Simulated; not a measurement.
# The vacancy V_N in AlN (F-43m) at charge +3

Aim: the structure, spin and electronic states of V_N in AlN (F-43m) with charge +3. The model is a cell of 64 host atoms with 1 N taken out.

Program: an electronic-structure code. Level of theory: plane-wave PAW DFT, r2SCAN; relaxation and single points of a defect supercell at fixed charge in a uniform background. Results are calculated unless marked as measured.

## 1. Set-up

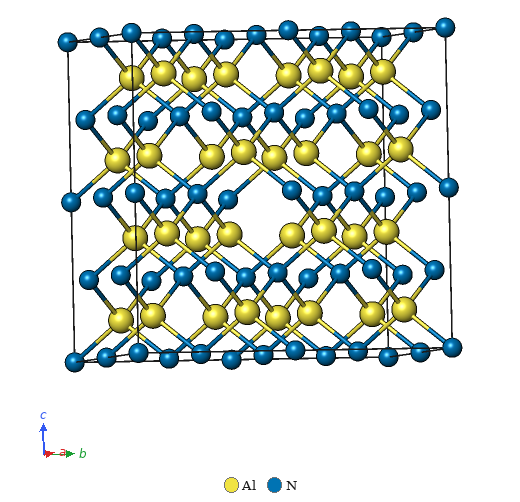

The cell as given, slightly off an axis (aluminium yellow, nitrogen blue). Bonds to atoms that aren't drawn are left out. Some periodic images of atoms are drawn too.

The cell holds 63 atoms: 32 Al and 31 N. Cell: a = 8.739 Å, b = 8.739 Å, c = 8.739 Å, α = 90.0°, β = 90.0°, γ = 90.0°. It derives from AlN (space group F-43m). Nearest the centre at fractional (0.375, 0.375, 0.375): Al11 at 1.89 Å, Al18 at 1.89 Å, Al56 at 1.89 Å, Al33 at 1.89 Å, N30 at 3.09 Å, N22 at 3.09 Å, N5 at 3.09 Å, N6 at 3.09 Å. The cell carries charge +3.

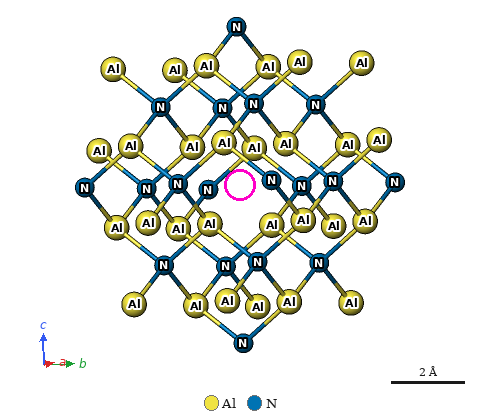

The atoms within 5 Å of the centre. A ring marks the centre wherever it is empty.

Structure file:

```xyz
63
Lattice="8.7389 0.0000 0.0000 0.0000 0.0000 -8.7389 0.0000 8.7389 0.0000" Properties=species:S:1:pos:R:3 pbc="T T T"
Al    0.0000    0.0000    0.0000
Al    0.0000    2.1847   -2.1847
Al    2.1847    2.1847    0.0000
Al    2.1847    0.0000   -2.1847
N     1.0924    3.2771   -1.0924
N     1.0924    1.0924   -3.2771
N     3.2771    1.0924   -1.0924
Al    0.0000    4.3695    0.0000
Al    0.0000    6.5542   -2.1847
Al    2.1847    6.5542    0.0000
Al    2.1847    4.3695   -2.1847
N     1.0924    7.6466   -1.0924
N     1.0924    5.4618   -3.2771
N     3.2771    5.4618   -1.0924
N     3.2771    7.6466   -3.2771
Al    0.0000    0.0000   -4.3695
Al    0.0000    2.1847   -6.5542
Al    2.1847    2.1847   -4.3695
Al    2.1847    0.0000   -6.5542
N     1.0924    3.2771   -5.4618
N     1.0924    1.0924   -7.6466
N     3.2771    1.0924   -5.4618
N     3.2771    3.2771   -7.6466
Al    0.0000    4.3695   -4.3695
Al    0.0000    6.5542   -6.5542
Al    2.1847    6.5542   -4.3695
Al    2.1847    4.3695   -6.5542
N     1.0924    7.6466   -5.4618
N     1.0924    5.4618   -7.6466
N     3.2771    5.4618   -5.4618
N     3.2771    7.6466   -7.6466
Al    4.3695    0.0000    0.0000
Al    4.3695    2.1847   -2.1847
Al    6.5542    2.1847    0.0000
Al    6.5542    0.0000   -2.1847
N     5.4618    3.2771   -1.0924
N     5.4618    1.0924   -3.2771
N     7.6466    1.0924   -1.0924
N     7.6466    3.2771   -3.2771
Al    4.3695    4.3695    0.0000
Al    4.3695    6.5542   -2.1847
Al    6.5542    6.5542    0.0000
Al    6.5542    4.3695   -2.1847
N     5.4618    7.6466   -1.0924
N     5.4618    5.4618   -3.2771
N     7.6466    5.4618   -1.0924
N     7.6466    7.6466   -3.2771
Al    4.3695    0.0000   -4.3695
Al    4.3695    2.1847   -6.5542
Al    6.5542    2.1847   -4.3695
Al    6.5542    0.0000   -6.5542
N     5.4618    3.2771   -5.4618
N     5.4618    1.0924   -7.6466
N     7.6466    1.0924   -5.4618
N     7.6466    3.2771   -7.6466
Al    4.3695    4.3695   -4.3695
Al    4.3695    6.5542   -6.5542
Al    6.5542    6.5542   -4.3695
Al    6.5542    4.3695   -6.5542
N     5.4618    7.6466   -5.4618
N     5.4618    5.4618   -7.6466
N     7.6466    5.4618   -5.4618
N     7.6466    7.6466   -7.6466
```

Screening for the image-charge correction: ε∞ = 4.64, ε0 = 8.51, computed on the host (DFPT, PBEsol, on the r2SCAN cell), and a cell off the functional's own equilibrium shifts the ionic part.

The cell's shortest repeat is 8.7 Å.

The run is spin-polarised, with the moment locked to 2 μB.

## 2. Geometry, r2SCAN

Each atom starts 0.05 Å or so off its site in a random direction: a symmetric start keeps its symmetry, and would miss off-centre moves and Jahn–Teller distortions. Forces are taken at one point at (¼, ¼, ¼). The cell holds 3 electrons fewer than the neutral one, with a uniform background that keeps it neutral on the whole. The moment is locked at 2 μB to get this spin state; other moments, where tried, are runs of their own.

Contents of qp3_M2.relax/input.yaml:

```yaml
crystal:
  lattice:
    - [8.73891982, 0.0, 0.0]
    - [0.0, 0.0, -8.73891982]
    - [0.0, 8.73891982, 0.0]
  atoms:
    - { symbol: Al, position: [0.0, 0.0, 0.0] }
    - { symbol: Al, position: [0.0, 0.25, 0.25] }
    - { symbol: Al, position: [0.25, 0.0, 0.25] }
    - { symbol: Al, position: [0.25, 0.25, 0.0] }
    - { symbol: "N", position: [0.125, 0.125, 0.375] }
    - { symbol: "N", position: [0.125, 0.375, 0.125] }
    - { symbol: "N", position: [0.375, 0.125, 0.125] }
    - { symbol: Al, position: [0.0, 0.0, 0.5] }
    - { symbol: Al, position: [0.0, 0.25, 0.75] }
    - { symbol: Al, position: [0.25, 0.0, 0.75] }
    - { symbol: Al, position: [0.25, 0.25, 0.5] }
    - { symbol: "N", position: [0.125, 0.125, 0.875] }
    - { symbol: "N", position: [0.125, 0.375, 0.625] }
    - { symbol: "N", position: [0.375, 0.125, 0.625] }
    - { symbol: "N", position: [0.375, 0.375, 0.875] }
    - { symbol: Al, position: [0.0, 0.5, 0.0] }
    - { symbol: Al, position: [0.0, 0.75, 0.25] }
    - { symbol: Al, position: [0.25, 0.5, 0.25] }
    - { symbol: Al, position: [0.25, 0.75, 0.0] }
    - { symbol: "N", position: [0.125, 0.625, 0.375] }
    - { symbol: "N", position: [0.125, 0.875, 0.125] }
    - { symbol: "N", position: [0.375, 0.625, 0.125] }
    - { symbol: "N", position: [0.375, 0.875, 0.375] }
    - { symbol: Al, position: [0.0, 0.5, 0.5] }
    - { symbol: Al, position: [0.0, 0.75, 0.75] }
    - { symbol: Al, position: [0.25, 0.5, 0.75] }
    - { symbol: Al, position: [0.25, 0.75, 0.5] }
    - { symbol: "N", position: [0.125, 0.625, 0.875] }
    - { symbol: "N", position: [0.125, 0.875, 0.625] }
    - { symbol: "N", position: [0.375, 0.625, 0.625] }
    - { symbol: "N", position: [0.375, 0.875, 0.875] }
    - { symbol: Al, position: [0.5, 0.0, 0.0] }
    - { symbol: Al, position: [0.5, 0.25, 0.25] }
    - { symbol: Al, position: [0.75, 0.0, 0.25] }
    - { symbol: Al, position: [0.75, 0.25, 0.0] }
    - { symbol: "N", position: [0.625, 0.125, 0.375] }
    - { symbol: "N", position: [0.625, 0.375, 0.125] }
    - { symbol: "N", position: [0.875, 0.125, 0.125] }
    - { symbol: "N", position: [0.875, 0.375, 0.375] }
    - { symbol: Al, position: [0.5, 0.0, 0.5] }
    - { symbol: Al, position: [0.5, 0.25, 0.75] }
    - { symbol: Al, position: [0.75, 0.0, 0.75] }
    - { symbol: Al, position: [0.75, 0.25, 0.5] }
    - { symbol: "N", position: [0.625, 0.125, 0.875] }
    - { symbol: "N", position: [0.625, 0.375, 0.625] }
    - { symbol: "N", position: [0.875, 0.125, 0.625] }
    - { symbol: "N", position: [0.875, 0.375, 0.875] }
    - { symbol: Al, position: [0.5, 0.5, 0.0] }
    - { symbol: Al, position: [0.5, 0.75, 0.25] }
    - { symbol: Al, position: [0.75, 0.5, 0.25] }
    - { symbol: Al, position: [0.75, 0.75, 0.0] }
    - { symbol: "N", position: [0.625, 0.625, 0.375] }
    - { symbol: "N", position: [0.625, 0.875, 0.125] }
    - { symbol: "N", position: [0.875, 0.625, 0.125] }
    - { symbol: "N", position: [0.875, 0.875, 0.375] }
    - { symbol: Al, position: [0.5, 0.5, 0.5] }
    - { symbol: Al, position: [0.5, 0.75, 0.75] }
    - { symbol: Al, position: [0.75, 0.5, 0.75] }
    - { symbol: Al, position: [0.75, 0.75, 0.5] }
    - { symbol: "N", position: [0.625, 0.625, 0.875] }
    - { symbol: "N", position: [0.625, 0.875, 0.625] }
    - { symbol: "N", position: [0.875, 0.625, 0.625] }
    - { symbol: "N", position: [0.875, 0.875, 0.875] }
  host:
    repeats: [2, 2, 2]
    atoms:
      - { symbol: Al, position: [0.0, 0.0, 0.0] }
      - { symbol: Al, position: [0.0, 0.5, 0.5] }
      # ... 6 more atoms of the perfect host
total_charge: 3
basis:
  ecutwfc: 500
  xc_grid: 2
hamiltonian:
  xc: r2scan
  pseudopotentials: { kind: paw, paw: { folder: soft_1 } }
kpoints:
  mp_grid: { grid: [1, 1, 1], shift: [0.25, 0.25, 0.25] }
magnetization:
  spin_polarized: true
  initial_magnetization: 2
  spin_locking: { lock_magnetization: hard }
scf:
  occupations: { method: fixed }
  max_iter: 80
output:
  forces: true
  charged_corrections:
    epsilon: 4.64
    static_epsilon: 8.51
    defect_position: [0.375, 0.375, 0.375]
relax:
  f_tol: 0.02
  max_steps: 80
  random_displacement: { amplitude: 0.05, seed: 5787 }
checkpoint:
  write: "../qp3_M2.relax.run"
  compress: false
  write_wavefunctions: true
  write_every: 100000
```

The run is started by

```console
$ dft run input.yaml --threads 4 --pin off --max-ram 7536MiB --backend cpu --events-out ev --progress --plain --runs-dir out
```

Numbers of over 12 decimals in the logs are rounded to 6 here.

The log of the run:

```text
[... repeated set-up lines and file paths are left out, and long positions are rounded to six places ...]
Warning: This run holds its total moment fixed (magnetization.spin_locking.lock_magnetization: hard) and mixes its density by anderson or broyden (scf.mixing.algorithm, typed or taken by auto). [...]
Engine: dft, aarch64-unknown-linux-gnu
Pseudopotentials: kind: paw
Pseudopotential: Al, paw, valence charge 3, recommended cutoff 500 eV (meta_gga), soft_1/Al.paw
Pseudopotential: N, paw, valence charge 5, recommended cutoff 500 eV (meta_gga), soft_1/N.paw
Functional definition: r2SCAN
  parameter k0 = 0.174
  parameter k1 = 0.065
  parameter a1 = 4.9479
  exchange = r2scan_x(k0 = k0, k1 = k1, a1 = a1)
  correlation = r2scan_c
Crystal: 63 atoms, lattice volume = 667.380 Å³
Basis set: ecut = 500 eV, 16879 PW (Γ), exchange–correlation on 128×128×128 points (8 copies of the dense FFT grid, shifted against one another)
Bands: 188, of which v1, the nominal top of the filled ones, is band 124 counted from 1 (123 counted from 0)
Symmetry: 1 space group operations
k-points: 1
Non-local potential: Al, projectors of the file, l = 0: 2, l = 1: 2, l = 2: 1
Non-local potential: N, projectors of the file, l = 0: 2, l = 1: 2, l = 2: 1
PAW form: soft (Blöchl's): semilocal exchange-correlation on the pseudo side does not see the compensation charge
PAW frozen core: Al, regenerated for the run's functional (the file was generated under x = pbe(κ = 0.804, μ = 0.219515), c = pbe(β = 0.066725))
PAW frozen core: N, regenerated for the run's functional (the file was generated under x = pbe(κ = 0.804, μ = 0.219515), c = pbe(β = 0.066725))
PAW one-centre angular grid: Al, 302 points (default); XC on 160 Gauss nodes
PAW one-centre angular grid: N, 302 points (default); XC on 160 Gauss nodes
Initial density: superposition of atomic densities (chi_scale 0.1, normalization cell, long waves kept (reshape's long-wave potential 0.18 eV rms))
Starting moments: Σ|m| = 2 μB on 63 of 63 sites
Initial wavefunctions: pseudopotential atomic-orbital guess
Functional: x = r2scan, c = r2scan; τ floored in thin density (d = 2e-4 eV/Å³)
SCF iter   1: F=—  HF=-29382.643617 eV  |F-HF|=—  |Δ(HF+E_count)|=         —  Δρ=7.26e-2 (↑7.26e-2 ↓7.20e-2)  dr2=1.78e2  dr2_τ=4.53e0  dr2_m=9.05e-2  M=2.000 μB ∫|m|=2.002 μB  β_m=1.20  ethr=3.10e-3  ⟨swp⟩=5.0  Hψ=1194  notcnv=0  defer=112
preconditioner: auto → Resta (q_TF=auto, 2.313 Å⁻¹)  ε∞=3.2  [insulator: Δε(μ)=0.035 eV  Ē_g=15.167 eV  n_scr=146 (ndim 8)  ℏωp=22.6 eV  f_vac=0.000  ε∞_Penn≈3.2]
spin=Collinear: Resta preconditioning applied to the charge; magnetization (m = ρ↑ − ρ↓) channel mixes plain (no charge-response kernel on spin).
SCF iter   2: F=—  HF=-29346.083431 eV  |F-HF|=—  |Δ(HF+E_count)|=    3.66e1  Δρ=3.61e-2 (↑3.61e-2 ↓3.56e-2)  dr2=4.53e1  dr2_τ=4.02e-1  dr2_m=6.95e-3  M=2.000 μB ∫|m|=2.173 μB  β_m=1.20  ethr=3.10e-3  ⟨swp⟩=3.0  Hψ=653  notcnv=0  defer=123  κ⁻¹=1.0e0(r=1)
SCF iter   3: F=—  HF=-29340.094088 eV  |F-HF|=—  |Δ(HF+E_count)|=    5.99e0  Δρ=1.78e-2 (↑1.77e-2 ↓1.78e-2)  dr2=5.19e0  dr2_τ=5.56e-2  dr2_m=9.06e-3  M=2.000 μB ∫|m|=2.216 μB  β_m=1.20  ethr=3.10e-3  ⟨swp⟩=3.0  Hψ=590  notcnv=0  defer=123  κ⁻¹=5.7e-2(r=2)
SCF iter   4: F=—  HF=-29340.583864 eV  |F-HF|=—  |Δ(HF+E_count)|=   4.90e-1  Δρ=1.21e-2 (↑1.20e-2 ↓1.21e-2)  dr2=1.99e0  dr2_τ=2.80e-2  dr2_m=1.64e-3  M=2.000 μB ∫|m|=2.240 μB  β_m=1.20  ethr=2.09e-3  ⟨swp⟩=2.0  Hψ=397  notcnv=0  defer=122  κ⁻¹=5.8e-3(r=3)
SCF iter   5: F=—  HF=-29340.774106 eV  |F-HF|=—  |Δ(HF+E_count)|=   1.90e-1  Δρ=3.95e-3 (↑1.93e-3 ↓3.95e-3)  dr2=2.11e-1  dr2_τ=3.03e-3  dr2_m=1.85e-2  M=2.000 μB ∫|m|=2.299 μB  β_m=1.20  ethr=8.03e-4  ⟨swp⟩=2.5  Hψ=456  notcnv=0  defer=123  κ⁻¹=5.2e-4(r=4)
SCF iter   6: F=—  HF=-29340.777335 eV  |F-HF|=—  |Δ(HF+E_count)|=   3.23e-3  Δρ=2.04e-3 (↑1.56e-3 ↓2.04e-3)  dr2=8.01e-2  dr2_τ=8.62e-4  dr2_m=1.52e-3  M=2.000 μB ∫|m|=2.270 μB  β_m=1.20  ethr=8.52e-5  ⟨swp⟩=2.0  Hψ=363  notcnv=0  defer=124  κ⁻¹=5.2e-4(r=5)
SCF iter   7: F=—  HF=-29340.789237 eV  |F-HF|=—  |Δ(HF+E_count)|=   1.19e-2  Δρ=1.26e-3 (↑8.15e-4 ↓1.26e-3)  dr2=1.96e-2  dr2_τ=4.19e-4  dr2_m=2.38e-3  M=2.000 μB ∫|m|=2.261 μB  β_m=1.20  ethr=3.23e-5  ⟨swp⟩=2.5  Hψ=468  notcnv=0  defer=124  κ⁻¹=5.3e-5(r=6)
SCF iter   8: F=—  HF=-29340.791587 eV  |F-HF|=—  |Δ(HF+E_count)|=   2.35e-3  Δρ=5.84e-4 (↑5.48e-4 ↓5.84e-4)  dr2=5.80e-3  dr2_τ=7.66e-5  dr2_m=1.15e-4  M=2.000 μB ∫|m|=2.257 μB  β_m=1.20  ethr=7.91e-6  ⟨swp⟩=2.0  Hψ=473  notcnv=0  defer=124  κ⁻¹=2.6e-5(r=7)
SCF iter   9: F=—  HF=-29340.793274 eV  |F-HF|=—  |Δ(HF+E_count)|=   1.69e-3  Δρ=3.87e-4 (↑3.25e-4 ↓3.87e-4)  dr2=2.41e-3  dr2_τ=3.70e-5  dr2_m=1.02e-4  M=2.000 μB ∫|m|=2.255 μB  β_m=1.20  ethr=2.34e-6  ⟨swp⟩=2.0  Hψ=566  notcnv=0  defer=124  κ⁻¹=1.1e-5(r=8)
SCF iter  10: F=—  HF=-29340.793945 eV  |F-HF|=—  |Δ(HF+E_count)|=   6.71e-4  Δρ=1.95e-4 (↑1.25e-4 ↓1.95e-4)  dr2=5.33e-4  dr2_τ=9.04e-6  dr2_m=5.33e-5  M=2.000 μB ∫|m|=2.252 μB  β_m=1.20  ethr=9.73e-7  ⟨swp⟩=2.0  Hψ=467  notcnv=0  defer=124  κ⁻¹=6.1e-6(r=8)
[...]
relax step   9: F+E_penalty+E_count = -29343.62307726 eV  Δ(F+E_penalty+E_count) = -1.036e-5 eV  max|allowed force component| = 1.280e-3 eV/Å  Δτ_max = 0.0006 Å  (6 SCF iters, accepted)
NSCF: frozen V_eff on 1 k-points
the band table was solved once a step of the walk had ended and its energy, with any forces and stress, was formed, with the checks that follow a solve (2217 applications of the Hamiltonian). They found nothing against the state; [...]
iter 1 solved again at ethr=6.14e-12 eV; its pass at ethr=3.10e-3 eV (dr2=1.52e-8 eV) is discarded
SCF iter   1: F=—  HF=-29343.623077 eV  |F-HF|=—  |Δ(HF+E_count)|=         —  Δρ=8.75e-7 (↑8.75e-7 ↓8.65e-7)  dr2=1.51e-8  dr2_τ=1.33e-10  dr2_m=9.11e-11  M=2.000 μB ∫|m|=2.211 μB  β_m=1.20  ethr=6.14e-12  ⟨swp⟩=1.0  Hψ=1050  notcnv=0
SCF iter   2: F=-29343.623077 eV  HF=-29343.623077 eV  |F-HF|=1.90e-9  |Δ(HF+E_count)|=   1.95e-9  Δρ=6.42e-7 (↑6.42e-7 ↓6.42e-7)  dr2=8.34e-9  dr2_τ=5.84e-11  dr2_m=3.36e-11  M=2.000 μB ∫|m|=2.211 μB  ethr=6.09e-12  ⟨swp⟩=2.0  Hψ=632  notcnv=0
SCF 10 converged in 2 iterations: F = -29343.623077 eV  dr2 = 8.34e-9
NSCF: frozen V_eff on 1 k-points
the band table was solved once a step of the walk had ended and its energy, with any forces and stress, was formed, with the checks that follow a solve (1513 applications of the Hamiltonian). They found nothing against the state; [...]
SCF converged after 2 iterations
Stability not checked: this state was not tested for a lower state beside it, because the mixer in use, unlike msr1, does not test its closes by its own steps (another_mixer; see scf.mixing.algorithm and scf.lower_state_search)
Magnetization: 2.0000 μB (125.0000 up, 123.0000 down)
Absolute magnetization: 2.2176 μB (∫|ρ↑−ρ↓|, with the PAW one-centre terms)
Spin contamination: 0.0050 ħ² per cell (⟨S²⟩ above its minimum at these occupations)
Per-site moments (μB) at R_I (Å): [(0.00014811, 0.778443), (8.759402777014323e-5, 0.776375), (8.4983398237418e-5, 0.776383), [... 60 left out ...]
Free energy (F): -29343.623077 eV
Harris-Foulkes:  -29343.623077 eV  (|F-HF|=1.90e-9)
Internal energy: -29343.623077 eV  (E = F + TS)
E sigma→0 (E₀):  -29343.623077 eV
Fermi energy:    6.840060 (↑ 7.181620, ↓ 6.435496) eV
--- Per-component energies (eV) ---
  E_band       = 313.791718
  E_kinetic    = 4865.252221
  E_local      = -6849.945660  (includes V_loc(G=0)·N_el)
  E_nonlocal   = 1358.758423
  E_hartree    = 2574.018553
  E_xc         = -2987.805990
  E_vxc        = -3640.403224  (∫ρ·V_xc dr)
  E_paw        = -19225.994741  (= ΣΔE_a)
  E_vpaw       = -762.160915  (= ΣTr[D̂ρ^β])
  E_aug_tail   = -0.000257  (compensation charges beyond the density's cutoff)
  E_vtau       = 194.253564  (kinetic-family band-sum trace: ∫τ·v_τ [+ j·A + Jᵃ·Aᵃ] dr)
  E_ewald      = -9075.065658
  E_core_change = -2.839968  (= ΣΔE_core)
  E_smearing   = -0.000000  (= −TS)
  E_closure    = 0.000000  (closes the sum)
  E_deformation_potential = 51.101149  (in the stress; not in F)
  Σ components = -29343.623077   (vs F -29343.623077, Δ=0.00e0)
--- Forces (eV/Å), atoms counted from 1 ---
  atom   1  Al     0.00030822    -0.00065246    -0.00091265
  atom   2  Al     0.00030176    -0.00113191    -0.00025897
  [... 2 atoms left out ...]
  atom   5  N      0.00008608    -0.00002322    -0.00033286
  atom   6  N     -0.00058935     0.00017273    -0.00045841
  [... 4 atoms left out ...]
  atom  11  Al     0.00022665    -0.00045036     0.00003408
  [... 1 atom left out ...]
  atom  13  N      0.00003888     0.00023855    -0.00056636
  atom  14  N      0.00011725    -0.00007083    -0.00043761
  [... 3 atoms left out ...]
  atom  18  Al    -0.00008669     0.00012980     0.00108043
  [... 3 atoms left out ...]
  atom  22  N      0.00028620    -0.00057781    -0.00102700
  [... 7 atoms left out ...]
  atom  30  N     -0.00062617     0.00032130    -0.00004233
  [... 2 atoms left out ...]
  atom  33  Al    -0.00124087     0.00062880     0.00020204
  [... 22 atoms left out ...]
  atom  56  Al     0.00020976     0.00042885     0.00007358
  [... 7 atoms left out ...]
  max |Σ_I F_I| component: 1.37e-2 eV/Å
--- Charged-cell corrections in eV (Makov–Payne, q = +3.000 e, ε = 8.510) ---
  F (periodic)     = -29343.623077  (uncorrected; the corrections below are reported, never added to it)
  E_corr1          = +2.472190  (monopole, q²α_M/2εL)
  F Makov-Payne    = -29341.150887  (F + E_corr1; no measured alignment; for a localised charge, not one spread in a band: unchecked)
  no potential alignment in this run, which stands beside a crystal: run the host's input off dft write-host-input, and read the two finished runs by dft place-levels (neither reads a slab, a wire or a sheet, whose cell leaves a vacuum)
--- Band table (eV) ---
  k-point 0 ↑: bands = ["-8.9497", "-8.4421", "-8.4410", "-8.3489", [... 180 left out ...] "18.1574", "18.1608", "18.1787", "18.5188"]
  k-point 0 ↓: bands = ["-8.8925", "-8.3850", "-8.3848", "-8.2797", [... 180 left out ...] "18.2068", "18.2098", "18.2417", "18.5541"]
--- Relaxed structure (9 steps of the walk, 9 accepted, 0 SCFs on fresh bases) ---
  F+E_penalty+E_count = -29343.62307726 eV   max|allowed force component| = 1.280e-3 eV/Å
  atoms:
    - { symbol: Al, position: [-0.000106, -0.000890, 0.000605] }
    - { symbol: Al, position: [-0.001383, 0.249111, 0.250934] }
    [... 2 atoms left out ...]
    - { symbol: N, position: [0.125292, 0.124517, 0.374752] }
    - { symbol: N, position: [0.125376, 0.373673, 0.125501] }
    [... 4 atoms left out ...]
    - { symbol: Al, position: [0.235830, 0.235055, 0.515572] }
    [... 1 atom left out ...]
    - { symbol: N, position: [0.125164, 0.375269, 0.625681] }
    - { symbol: N, position: [0.376046, 0.124388, 0.625683] }
    [... 3 atoms left out ...]
    - { symbol: Al, position: [0.236408, 0.513837, 0.236261] }
    [... 3 atoms left out ...]
    - { symbol: N, position: [0.376231, 0.624500, 0.125384] }
    [... 7 atoms left out ...]
    - { symbol: N, position: [0.374656, 0.624551, 0.625383] }
    [... 2 atoms left out ...]
    - { symbol: Al, position: [0.514622, 0.235629, 0.236254] }
    [... 22 atoms left out ...]
    - { symbol: Al, position: [0.514594, 0.513816, 0.514971] }
    [... 7 atoms left out ...]
```

It took 2.8 min on 4 threads of Arm Neoverse V2, shared host; peak memory 2.1 GiB.

(Part 1 of 2 ends here.)

[Logs are printed without paths, hosts, clocks, repeated set-up lines and the standing remarks that a program may print on its own settings, such as how far it seeks lower states.]

[Hosts, paths, dates, database ids (printed as entryN), source tags and the programs' standing remarks are cut or masked in the printed files.]

[A defect's name tells the site on which it was built; relaxed atoms can leave that site.]

[For some hosts the program warned that the k-mesh of the response run may be too coarse for force constants and the static dielectric constant; such warnings are not shown here.]
